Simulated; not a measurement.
## Geometry relaxation, with input and output: GaCoBiO$_{4}$ (part 1 of 3)

System: GaCoBiO$_{4}$ (R3m, 7 atoms in the cell).
Method: DFT PBEsol+U, scalar-relativistic, plane waves, PAW, Ueff = 3.32 eV on Co d, spin-polarised.

The structure derives from a Materials Project entry. It belongs to a series of runs on one base structure; here: Lu -> Bi on all its sites, cell and atoms relaxed.

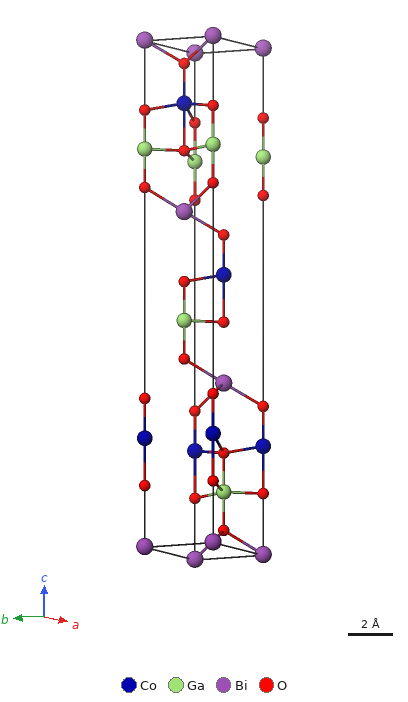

Fig. 1: The structure as given in the input (ball-and-stick view of the cell 3 times as large as that of the calculation, set on its symmetry axes, seen at an oblique angle). An atom can appear more than once, as a periodic image.

Input:
```yaml
crystal:
  lattice:
    - [1.6363387003, 0.9447405891, 8.0715453759]
    - [-1.6363387003, 0.9447405891, 8.0715453759]
    - [0.0, -1.8894811782, 8.0715453759]
  atoms:
    - { symbol: Co, position: [0.7845541953, 0.7845541953, 0.7845541953], spin: 2.62 }
    - { symbol: Ga, position: [0.213412777, 0.213412777, 0.213412777] }
    - { symbol: Bi, position: [0.998461386, 0.998461386, 0.998461386] }
    - { symbol: O, position: [0.7058830149, 0.7058830149, 0.7058830149] }
    - { symbol: O, position: [0.2893549181, 0.2893549181, 0.2893549181] }
    - { symbol: O, position: [0.8780896652, 0.8780896652, 0.8780896652] }
    - { symbol: O, position: [0.1366430435, 0.1366430435, 0.1366430435], spin: 0.17 }
basis:
  ecutwfc: 420
kpoints:
  mp_grid: { grid: [9, 9, 9] }
hamiltonian:
  xc: pbesol
  hubbard: { sites: [{ species: Co, l: d, u_eff: 3.32 }] }
scf:
  occupations: { method: gaussian, width: 0.1 }
output:
  forces: true
  stress: true
  eigenvalues: true
  populations: true
magnetization:
  spin_polarized: true
relax:
  adjacent_minimum: "off"
  f_tol: 0.05
  max_steps: 50
  cell: { stress_tol: 0.5 }
```

Machine: 8 threads of Arm Neoverse V2, 24 GiB of memory available, shared host.

Run as:
```bash
dft run input.yaml --threads 8 --pin off --max-ram 14336MiB --backend cpu --events-out ev --progress --plain --runs-dir out
```

Output:
```
basis.fft_grid_basis auto: the FFT boxes are laid along the combinations [[1, 0, -1], [0, 1, -1], [0, 0, 1]] of the cell's own vectors, 3.273, 3.273 and 8.290 Å long. The dense box has 24×24×60 points. Along the cell's own vectors, as sized, it would have 60×60×60, 6.25 times as many. Of the 6 symmetry operations that the crystal satisfies within crystal.symmetry.tolerance (time reversal apart; of a slab, those that keep its plane) the dense box along the cell's own vectors carries 6, and the one as laid loses 4 of those. basis.fft_grid_basis: typed keeps the cell's own vectors: state it where this run's energies or levels are differenced outside the engine with another run's, or held beside a run that keeps those vectors.
Co: projections on atomic orbitals take those of the free atom [Ne] 3s2 3p6 3d7 4s2, of charge +0.00 (hamiltonian.pseudopotentials.projection_atoms); the dataset's partial waves leave at most 1.4e-6 of an orbital's norm unspanned inside its sphere
Ga: projections on atomic orbitals take those of the free atom [Ar] 3d10 4s2 4p1, of charge +0.00 (hamiltonian.pseudopotentials.projection_atoms); the dataset's partial waves leave at most 1.1e-6 of an orbital's norm unspanned inside its sphere
Bi: projections on atomic orbitals take those of the free atom [Xe 4f14] 5d10 6s2 6p3, of charge +0.00 (hamiltonian.pseudopotentials.projection_atoms); the dataset's partial waves leave at most 4.7e-5 of an orbital's norm unspanned inside its sphere
O: projections on atomic orbitals take those of the free atom [He] 2s2 2p4, of charge +0.00 (hamiltonian.pseudopotentials.projection_atoms); the dataset's partial waves leave at most 1.9e-8 of an orbital's norm unspanned inside its sphere
Engine: dft, aarch64-unknown-linux-gnu
Pseudopotentials: kind: paw
Pseudopotential: Co, paw, valence charge 17, recommended cutoff 420 eV (normal), Co.paw
Pseudopotential: Ga, paw, valence charge 13, recommended cutoff 420 eV (normal), Ga.paw
Pseudopotential: Bi, paw, valence charge 15, recommended cutoff 420 eV (normal), Bi.paw
Pseudopotential: O, paw, valence charge 6, recommended cutoff 420 eV (normal), O.paw
Functional definition: PBEsol
  exchange = pbesol_x
  correlation = pbesol_c
Crystal: 7 atoms, lattice volume = 74.868 Å³
Basis set: ecut = 420 eV, 1485 PW (Γ), FFT grids on a1−a3, a2−a3, a3, exchange–correlation on 48×48×120 points (8 copies of the dense FFT grid, shifted against one another)
Bands: 44, of which v1, the nominal top of the filled ones, is band 35 counted from 1 (34 counted from 0)
Symmetry: 6 space group operations
Space group: R3m (ITA 160), of the structure as read, at distance tolerance 4.2e-5 Å
Magnetic group: BNS 160.65 (UNI 1295), of the structure as read, at distance tolerance 4.2e-5 Å
k-points: 85 of 729 (time reversal used)
Non-local potential: Co, projectors of the file, l = 0: 3, l = 1: 2, l = 2: 3, l = 3: 1
Non-local potential: Ga, projectors of the file, l = 0: 2, l = 1: 2, l = 2: 3, l = 3: 1
Non-local potential: Bi, projectors of the file, l = 0: 2, l = 1: 2, l = 2: 2, l = 3: 2
Non-local potential: O, projectors of the file, l = 0: 2, l = 1: 2, l = 2: 1
PAW form: soft (Blöchl's): semilocal exchange-correlation on the pseudo side does not see the compensation charge
PAW frozen core: Co, regenerated for the run's functional, and the local potential with it (the file was generated under x = pbe(κ = 0.804, μ = 0.2195149727645171), c = pbe(β = 0.06672455060314922))
PAW frozen core: Ga, regenerated for the run's functional, and the local potential with it (the file was generated under x = pbe(κ = 0.804, μ = 0.2195149727645171), c = pbe(β = 0.06672455060314922))
PAW frozen core: Bi, regenerated for the run's functional, and the local potential with it (the file was generated under x = pbe(κ = 0.804, μ = 0.2195149727645171), c = pbe(β = 0.06672455060314922))
PAW frozen core: O, regenerated for the run's functional, and the local potential with it (the file was generated under x = pbe(κ = 0.804, μ = 0.2195149727645171), c = pbe(β = 0.06672455060314922))
PAW one-centre angular grid: Co, 590 points (default); XC on 64 Gauss nodes
PAW one-centre angular grid: Ga, 590 points (default); XC on 64 Gauss nodes
PAW one-centre angular grid: Bi, 590 points (default); XC on 64 Gauss nodes
PAW one-centre angular grid: O, 110 points (default); XC on 64 Gauss nodes
Initial density: superposition of atomic densities (chi_scale 0.1, normalization cell, long waves kept (reshape's long-wave potential 0.49 eV rms))
Starting moments: Σ|m| = 2.79 μB on 2 of 7 sites
Initial wavefunctions: pseudopotential atomic-orbital guess
Functional: x = pbesol(κ = 0.804, μ = 0.12345679012345678), c = pbesol(β = 0.046)
SCF iter   1: F=—  HF=-23326.980524 eV  |F-HF|=—  |Δ(HF+E_count)|=         —  Δρ=2.84e-1 (↑7.68e-2 ↓2.84e-1)  dr2=1.25e2  dr2_m=8.18e0  M=1.002 μB ∫|m|=1.032 μB  β_m=0.30  ethr=3.10e-3  ⟨swp⟩=5.7  Hψ=26550  notcnv=0  defer=3
preconditioner: auto → Kerker (q_TF=auto, 2.691 Å⁻¹)  [metal: Δε(μ)=0.011 eV  Ē_g=17.982 eV  σ=0.100 eV  W_gap=0.06  n_scr=30 (ndim 8)  ℏωp=33.5 eV  f_vac=0.000  D(μ)=1.39/eV (n_scr^D=4)]
spin=Collinear: Kerker preconditioning applied to the charge; magnetization (m = ρ↑ − ρ↓) channel mixes plain (no charge-response kernel on spin).
SCF iter   2: F=—  HF=-23317.333634 eV  |F-HF|=—  |Δ(HF+E_count)|=    9.65e0  Δρ=8.41e-2 (↑4.69e-2 ↓8.41e-2)  dr2=6.50e0  dr2_m=7.77e-1  M=2.912 μB ∫|m|=2.925 μB  β_m=1.00  ethr=3.10e-3  ⟨swp⟩=3.6  Hψ=17600  notcnv=0  defer=596
SCF iter   3: F=—  HF=-23316.486503 eV  |F-HF|=—  |Δ(HF+E_count)|=   8.47e-1  Δρ=3.56e-2 (↑2.84e-2 ↓3.56e-2)  dr2=7.70e0  dr2_m=1.58e-1  M=2.612 μB ∫|m|=2.644 μB  β_m=0.30  ethr=3.10e-3  ⟨swp⟩=2.7  Hψ=15972  notcnv=0  defer=559
SCF iter   4: F=—  HF=-23315.828592 eV  |F-HF|=—  |Δ(HF+E_count)|=   6.58e-1  Δρ=3.83e-2 (↑1.17e-2 ↓3.83e-2)  dr2=9.48e-1  dr2_m=2.44e-1  M=2.999 μB ∫|m|=3.021 μB  β_m=1.00  ethr=3.10e-3  ⟨swp⟩=3.7  Hψ=16348  notcnv=0  defer=400
SCF iter   5: F=—  HF=-23316.074106 eV  |F-HF|=—  |Δ(HF+E_count)|=   2.46e-1  Δρ=1.84e-2 (↑1.23e-2 ↓1.84e-2)  dr2=5.50e-1  dr2_m=1.05e-2  M=3.000 μB ∫|m|=3.021 μB  β_m=0.30  ethr=1.37e-3  ⟨swp⟩=2.0  Hψ=9838  notcnv=0  defer=487
SCF iter   6: F=—  HF=-23316.208428 eV  |F-HF|=—  |Δ(HF+E_count)|=   1.34e-1  Δρ=6.28e-3 (↑6.28e-3 ↓6.00e-3)  dr2=6.03e-2  dr2_m=9.50e-3  M=2.996 μB ∫|m|=3.015 μB  β_m=0.30  ethr=7.97e-4  ⟨swp⟩=2.1  Hψ=13964  notcnv=0  defer=488
Mixer restart at iter 6: flushing history
spin-set hold released at iteration 6 (site moments contracting): the magnetisation degrees of freedom join the quasi-Newton model from the next iteration; the mixer history was flushed
SCF iter   7: F=—  HF=-23316.336765 eV  |F-HF|=—  |Δ(HF+E_count)|=         —  Δρ=7.60e-3 (↑4.76e-3 ↓7.60e-3)  dr2=6.44e-2  dr2_m=1.57e-2  M=2.999 μB ∫|m|=3.018 μB  β_m=0.30  ethr=8.74e-5  ⟨swp⟩=1.5  Hψ=9474  notcnv=0  defer=508
Mixer restart at iter 7: flushing history
SCF iter   8: F=—  HF=-23316.415312 eV  |F-HF|=—  |Δ(HF+E_count)|=   7.85e-2  Δρ=6.88e-3 (↑4.44e-3 ↓6.88e-3)  dr2=5.23e-2  dr2_m=1.41e-2  M=3.000 μB ∫|m|=3.018 μB  β_m=0.60  ethr=8.74e-5  ⟨swp⟩=1.6  Hψ=7472  notcnv=0  defer=508
Mixer restart at iter 8: flushing history
SCF iter   9: F=—  HF=-23315.067531 eV  |F-HF|=—  |Δ(HF+E_count)|=         —  Δρ=3.70e-3 (↑2.19e-3 ↓3.70e-3)  dr2=1.34e-2  dr2_m=2.87e-3  M=2.999 μB ∫|m|=3.017 μB  β_m=1.00  ethr=7.57e-5  ⟨swp⟩=2.0  Hψ=14766  notcnv=0  defer=557
Mixer restart at iter 9: flushing history
SCF iter  10: F=—  HF=-23316.517793 eV  |F-HF|=—  |Δ(HF+E_count)|=    1.45e0  Δρ=1.80e-3 (↑5.95e-4 ↓1.80e-3)  dr2=3.35e-3  dr2_m=4.79e-4  M=2.999 μB ∫|m|=3.014 μB  β_m=0.65  ethr=7.25e-5  ⟨swp⟩=1.5  Hψ=9390  notcnv=0  defer=548
SCF iter  11: F=—  HF=-23316.517829 eV  |F-HF|=—  |Δ(HF+E_count)|=   3.54e-5  Δρ=6.86e-4 (↑5.61e-4 ↓6.86e-4)  dr2=1.45e-3  dr2_m=1.40e-4  M=2.999 μB ∫|m|=3.014 μB  β_m=0.81  ethr=4.86e-6  ⟨swp⟩=2.0  Hψ=13699  notcnv=0  defer=550
SCF iter  12: F=—  HF=-23316.517977 eV  |F-HF|=—  |Δ(HF+E_count)|=   1.48e-4  Δρ=8.55e-4 (↑4.71e-4 ↓8.55e-4)  dr2=9.22e-4  dr2_m=4.33e-5  M=2.999 μB ∫|m|=3.014 μB  β_m=0.71  ethr=2.10e-6  ⟨swp⟩=2.0  Hψ=12397  notcnv=0  defer=550
SCF iter  13: F=—  HF=-23316.517761 eV  |F-HF|=—  |Δ(HF+E_count)|=   2.16e-4  Δρ=3.09e-4 (↑1.69e-4 ↓3.09e-4)  dr2=2.07e-4  dr2_m=6.00e-6  M=2.999 μB ∫|m|=3.014 μB  β_m=0.85  ethr=1.34e-6  ⟨swp⟩=2.0  Hψ=12756  notcnv=0  defer=550
SCF iter  14: F=—  HF=-23316.517769 eV  |F-HF|=—  |Δ(HF+E_count)|=   8.42e-6  Δρ=1.26e-4 (↑7.93e-5 ↓1.26e-4)  dr2=6.35e-5  dr2_m=1.40e-6  M=2.999 μB ∫|m|=3.014 μB  β_m=0.82  ethr=3.00e-7  ⟨swp⟩=2.0  Hψ=10422  notcnv=0  defer=550
SCF iter  15: F=—  HF=-23316.517757 eV  |F-HF|=—  |Δ(HF+E_count)|=   1.25e-5  Δρ=4.83e-5 (↑3.24e-5 ↓4.83e-5)  dr2=8.08e-6  dr2_m=2.55e-7  M=2.999 μB ∫|m|=3.014 μB  β_m=0.84  ethr=9.21e-8  ⟨swp⟩=2.0  Hψ=10529  notcnv=0  defer=550
SCF iter  16: F=—  HF=-23316.517758 eV  |F-HF|=—  |Δ(HF+E_count)|=         —  Δρ=4.36e-5 (↑3.78e-5 ↓4.36e-5)  dr2=4.23e-6  dr2_m=2.18e-7  M=2.999 μB ∫|m|=3.014 μB  β_m=1.00  ethr=1.17e-8  ⟨swp⟩=2.0  Hψ=12767  notcnv=0  defer=550
Mixer restart at iter 16: flushing history
SCF iter  17: F=—  HF=-23315.352026 eV  |F-HF|=—  |Δ(HF+E_count)|=         —  Δρ=2.47e-2 (↑4.31e-4 ↓2.47e-2)  dr2=6.18e-1  dr2_m=1.04e-1  M=2.980 μB ∫|m|=3.003 μB  ethr=7.25e-5  ⟨swp⟩=1.5  Hψ=8276  notcnv=0  defer=550
Mixer restart at iter 17: flushing history
SCF iter  18: F=—  HF=-23316.517758 eV  |F-HF|=—  |Δ(HF+E_count)|=         —  Δρ=4.32e-5 (↑4.13e-5 ↓4.32e-5)  dr2=5.72e-6  dr2_m=8.10e-8  M=2.999 μB ∫|m|=3.014 μB  β_m=0.84  ethr=6.13e-9  ⟨swp⟩=4.3  Hψ=20987  notcnv=0  defer=308
SCF iter  19: F=—  HF=-23316.517758 eV  |F-HF|=—  |Δ(HF+E_count)|=   8.33e-8  Δρ=3.51e-5 (↑2.86e-5 ↓3.51e-5)  dr2=2.47e-6  dr2_m=4.43e-8  M=2.999 μB ∫|m|=3.014 μB  β_m=0.74  ethr=6.13e-9  ⟨swp⟩=2.0  Hψ=14664  notcnv=0  defer=308
SCF iter  20: F=—  HF=-23316.517758 eV  |F-HF|=—  |Δ(HF+E_count)|=   3.54e-7  Δρ=2.08e-5 (↑1.53e-5 ↓2.08e-5)  dr2=1.46e-6  dr2_m=2.98e-8  M=2.999 μB ∫|m|=3.014 μB  β_m=0.83  ethr=3.58e-9  ⟨swp⟩=2.0  Hψ=12737  notcnv=0  defer=308
SCF iter  21: F=—  HF=-23316.517758 eV  |F-HF|=—  |Δ(HF+E_count)|=   1.27e-7  Δρ=2.40e-5 (↑1.73e-5 ↓2.40e-5)  dr2=1.37e-6  dr2_m=2.11e-8  M=2.999 μB ∫|m|=3.014 μB  β_m=0.64  ethr=2.11e-9  ⟨swp⟩=2.1  Hψ=12476  notcnv=0  defer=308
SCF iter  22: F=—  HF=-23316.517757 eV  |F-HF|=—  |Δ(HF+E_count)|=   1.70e-7  Δρ=9.21e-6 (↑5.33e-6 ↓9.21e-6)  dr2=2.22e-7  dr2_m=3.96e-9  M=2.999 μB ∫|m|=3.014 μB  β_m=0.82  ethr=1.99e-9  ⟨swp⟩=2.2  Hψ=8911  notcnv=0  defer=308
SCF iter  23: F=-23316.517757 eV  HF=-23316.517757 eV  |F-HF|=2.66e-8  |Δ(HF+E_count)|=   2.62e-8  Δρ=1.69e-6 (↑1.69e-6 ↓1.59e-6)  dr2=2.42e-8  dr2_m=2.47e-10  M=2.999 μB ∫|m|=3.014 μB  ethr=1.45e-10  ⟨swp⟩=9.4  Hψ=30973  notcnv=0
SCF 1 converged in 23 iterations: F = -23316.517757 eV  dr2 = 2.42e-8
  greatest PAW one-centre occupation: 1.004 electrons in one spin orbital (limit 2), on the Co atom at site 0 (counted from 0), in its partial waves of l = 1
relax step   1: F+E_penalty+E_count = -23316.51775741 eV  Δ(F+E_penalty+E_count) = +0.000e0 eV  max|allowed force component| = 3.404e0 eV/Å  Δτ_max = 0.0000 Å  P = +49.281 GPa  Ω = 74.868 Å³  (23 SCF iters, dr2 threshold 1.00e-7 eV, accepted)
Crystal: 7 atoms, lattice volume = 84.754 Å³
Basis set: ecut = 420 eV, 1679 PW (Γ), FFT grids on a1−a3, a2−a3, a3, exchange–correlation on 48×48×120 points (8 copies of the dense FFT grid, shifted against one another)
Initial density: handed on by an earlier stage of this run
Starting moments: Σ|m| = 2.79 μB on 2 of 7 sites; this step starts from the density that it was given
Initial wavefunctions: those handed on with the density
iter 1 solved again at ethr=8.19e-4 eV; its pass at ethr=3.10e-3 eV (dr2=5.65e-1 eV) is discarded
```

Time and hardware: the PBEsol+U cell relaxation behind this (7 atoms in its input) took 1.8 min on 8 threads of Arm Neoverse V2. The machine was shared, and the program was a development build.
